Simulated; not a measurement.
**Single-point calculation, with input and output: ZrS**

ZrS (Fm-3m, 2 atoms in the cell), computed with DFT PBEsol, scalar-relativistic, plane waves, PAW, no spin polarisation.

The structure derives from an entry of the Crystallography Open Database. Figures and captions count atoms from 1; the log counts them from 0 in places.

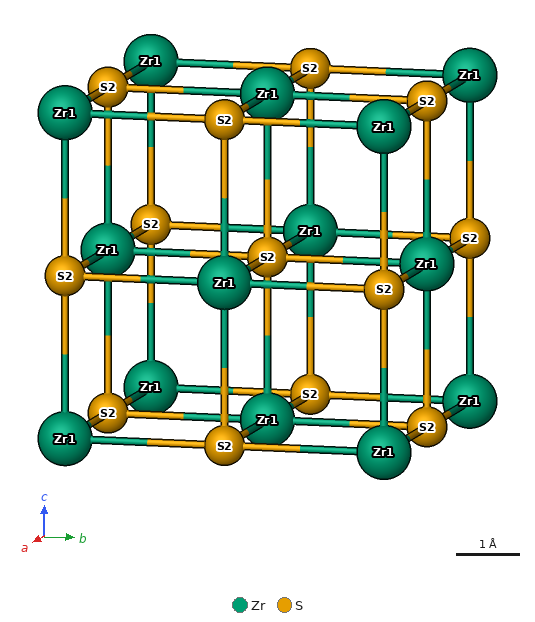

**Figure 1.** The input geometry (ball-and-stick view of the cell 4 times as large as that of the calculation, set on its symmetry axes, seen slightly off an axis; atoms are numbered from 1 in the order of the input). An atom can appear more than once, as a periodic image.

## The input
```yaml
crystal:
  lattice:
    - [0.0, 2.625, 2.625]
    - [2.625, 0.0, 2.625]
    - [2.625, 2.625, 0.0]
  atoms:
    - { symbol: Zr, position: [0.0, 0.0, 0.0] }
    - { symbol: S, position: [0.5, 0.5, 0.5] }
basis:
  ecutwfc: 420
kpoints:
  mp_grid: { grid: [6, 6, 6] }
hamiltonian:
  xc: pbesol
scf:
  occupations: { method: gaussian, width: 0.1 }
output:
  forces: true
  stress: true
  eigenvalues: true
```

Machine: 1 thread of Intel Xeon (Granite Rapids), 192 GiB of memory available, shared host.

Launched with:
```bash
dft run input.yaml --threads 1 --pin off --max-ram 2560MiB --backend cpu --events-out ev --progress --plain --runs-dir out
```

## Log
```
Engine: dft, x86_64-unknown-linux-gnu
Pseudopotentials: kind: paw
Pseudopotential: Zr, paw, valence charge 12, recommended cutoff 420 eV (normal), Zr.paw
Pseudopotential: S, paw, valence charge 6, recommended cutoff 420 eV (normal), S.paw
Functional definition: PBEsol
  exchange = pbesol_x
  correlation = pbesol_c
Crystal: 2 atoms, lattice volume = 36.176 Å³
Basis set: ecut = 420 eV, 725 PW (Γ), exchange–correlation on 50×50×50 points (8 copies of the dense FFT grid, shifted against one another)
Bands: 13, of which v1, the nominal top of the filled ones, is band 9 counted from 1 (8 counted from 0)
Symmetry: 48 space group operations
Space group: Fm-3m (ITA 225), of the structure as read, at distance tolerance 3.3e-5 Å
k-points: 16 of 216
Non-local potential: Zr, projectors of the file, l = 0: 3, l = 1: 2, l = 2: 2, l = 3: 2
Non-local potential: S, projectors of the file, l = 0: 2, l = 1: 2, l = 2: 2
PAW form: soft (Blöchl's): semilocal exchange-correlation on the pseudo side does not see the compensation charge
PAW frozen core: Zr, regenerated for the run's functional, and the local potential with it (the file was generated under x = pbe(κ = 0.804, μ = 0.2195149727645171), c = pbe(β = 0.06672455060314922))
PAW frozen core: S, regenerated for the run's functional, and the local potential with it (the file was generated under x = pbe(κ = 0.804, μ = 0.2195149727645171), c = pbe(β = 0.06672455060314922))
PAW one-centre angular grid: Zr, 590 points (default); XC on 64 Gauss nodes
PAW one-centre angular grid: S, 110 points (default); XC on 64 Gauss nodes
Initial density: superposition of atomic densities (neutral atoms: chi_scale 0, normalization atom), corrected by the library's trained network
Initial wavefunctions: pseudopotential atomic-orbital guess
Functional: x = pbesol(κ = 0.804, μ = 0.12345679012345678), c = pbesol(β = 0.046)
SCF iter   1: F=—  HF=-5016.534344 eV  |F-HF|=—  |Δ(HF+E_count)|=         —  Δρ=3.98e-3  dr2=6.44e-3  ethr=1.77e-3  ⟨swp⟩=5.3  Hψ=2603  notcnv=0
automatic band count: the SCF goes on with 17 bands, as 13 were too few: the levels above may hold too much charge
preconditioner: auto → Kerker (q_TF=auto, 2.429 Å⁻¹)  [metal: Δε(μ)=0.064 eV  Ē_g=11.440 eV  σ=0.100 eV  W_gap=0.33  n_scr=14 (ndim 8)  ℏωp=19.5 eV  f_vac=0.000  D(μ)=2.54/eV (n_scr^D=26)]
SCF iter   2: F=—  HF=-5016.530843 eV  |F-HF|=—  |Δ(HF+E_count)|=   3.50e-3  Δρ=2.77e-3  dr2=3.36e-3  ethr=3.58e-5  ⟨swp⟩=1.4  Hψ=415  notcnv=0
SCF iter   3: F=—  HF=-5016.529875 eV  |F-HF|=—  |Δ(HF+E_count)|=   9.67e-4  Δρ=7.67e-4  dr2=1.57e-4  ethr=1.86e-5  ⟨swp⟩=2.7  Hψ=386  notcnv=0
SCF iter   4: F=—  HF=-5016.529827 eV  |F-HF|=—  |Δ(HF+E_count)|=   4.82e-5  Δρ=3.28e-4  dr2=2.54e-5  ethr=8.75e-7  ⟨swp⟩=2.6  Hψ=383  notcnv=0
SCF iter   5: F=—  HF=-5016.529843 eV  |F-HF|=—  |Δ(HF+E_count)|=   1.58e-5  Δρ=5.28e-5  dr2=1.32e-6  ethr=1.41e-7  ⟨swp⟩=2.1  Hψ=375  notcnv=0
SCF iter   6: F=-5016.529843 eV  HF=-5016.529843 eV  |F-HF|=2.55e-8  |Δ(HF+E_count)|=   2.72e-7  Δρ=1.11e-5  dr2=5.16e-8  ethr=5.56e-10  ⟨swp⟩=6.0  Hψ=1199  notcnv=0
SCF 1 converged in 6 iterations: F = -5016.529843 eV  dr2 = 5.16e-8
  greatest PAW one-centre occupation: 0.996 electrons in one spin orbital (limit 2), on the Zr atom at site 0 (counted from 0), in its partial waves of l = 0
SCF converged after 6 iterations
Free energy (F): -5016.529843 eV
Harris-Foulkes:  -5016.529843 eV  (|F-HF|=2.55e-8)
Internal energy: -5016.516819 eV  (E = F + TS)
E sigma→0 (E₀):  -5016.523331 eV
Entropy (-TS):   -0.013024 eV (-6.512 meV/atom)
Fermi energy:    14.562986 eV
--- Per-component energies (eV) ---
  E_band       = -74.146108
  E_kinetic    = 443.652483
  E_local      = -699.671916  (includes V_loc(G=0)·N_el)
  E_nonlocal   = 109.475704
  E_hartree    = 219.654945
  E_xc         = -258.557207
  E_vxc        = -280.438267  (∫ρ·V_xc dr)
  E_paw        = -3484.319056  (= ΣΔE_a)
  E_vpaw       = -86.479636  (= ΣTr[D̂ρ^β])
  E_aug_tail   = 0.000025  (compensation charges beyond the density's cutoff)
  E_ewald      = -1346.979466
  E_core_change = 0.227670  (= ΣΔE_core)
  E_smearing   = -0.013024  (= −TS)
  E_closure    = 0.000000  (closes the sum)
  Σ components = -5016.529843   (vs F -5016.529843, Δ=0.00e0)
--- Forces (eV/Å), atoms counted from 1 ---
  atom   1  Zr    -0.00000000     0.00000000     0.00000000
  atom   2  S      0.00000000    -0.00000000     0.00000000
  max |Σ_I F_I| component: 3.85e-30 eV/Å
--- Stress (GPa, compression-positive) ---
       -6.143505      -0.000000      -0.000000
       -0.000000      -6.143505      -0.000000
        0.000000       0.000000      -6.143505
  P = ⅓ Tr σ = -6.1435 GPa (-61.435 kbar)
--- Band table (eV; the first three rows and the last of 16) ---
  k-point 0: bands = ["-35.4397", "-13.4287", "-13.4287", "-13.4287", "-1.3323", "10.9809", "10.9809", "10.9809", "13.1035", "13.1035", "13.1035", "13.7715", "13.7715", "16.2716", "21.6024", "26.6172", "26.6172"]
  k-point 1: bands = ["-35.4332", "-13.5187", "-13.4364", "-13.4364", "-0.9940", "9.3900", "9.9838", "9.9838", "13.6116", "13.6379", "13.6379", "15.3046", "15.3046", "17.6512", "22.4844", "25.1340", "25.2760"]
  k-point 2: bands = ["-35.4202", "-13.6922", "-13.4517", "-13.4517", "-0.2279", "7.3476", "8.9095", "8.9095", "14.5188", "14.9136", "14.9136", "17.9768", "17.9768", "18.4632", "22.3567", "22.3567", "22.7518"]
  k-point 15: bands = ["-35.4053", "-13.6602", "-13.5783", "-13.5493", "-0.2519", "8.3558", "8.7195", "8.9569", "13.0627", "15.7901", "15.9459", "16.8322", "16.9966", "19.9258", "22.1368", "23.5459", "24.9671"]
```

## Summary

```csv
quantity,value
outcome,converged
space group (tolerance 0.01 Å),Fm-3m (225)
electrons treated,18
free energy,−5016.5298 eV
Fermi energy,14.563 eV
gap on the k-point mesh,none (metallic)
pressure,−6.14 GPa
largest force (length of the vector),under 0.001 eV/Å
wall time,0.64 s
peak memory,0.31 GiB
```

## Remarks

The cell is under a tension of 6.1 GPa at this level, so it is not at its equilibrium volume.
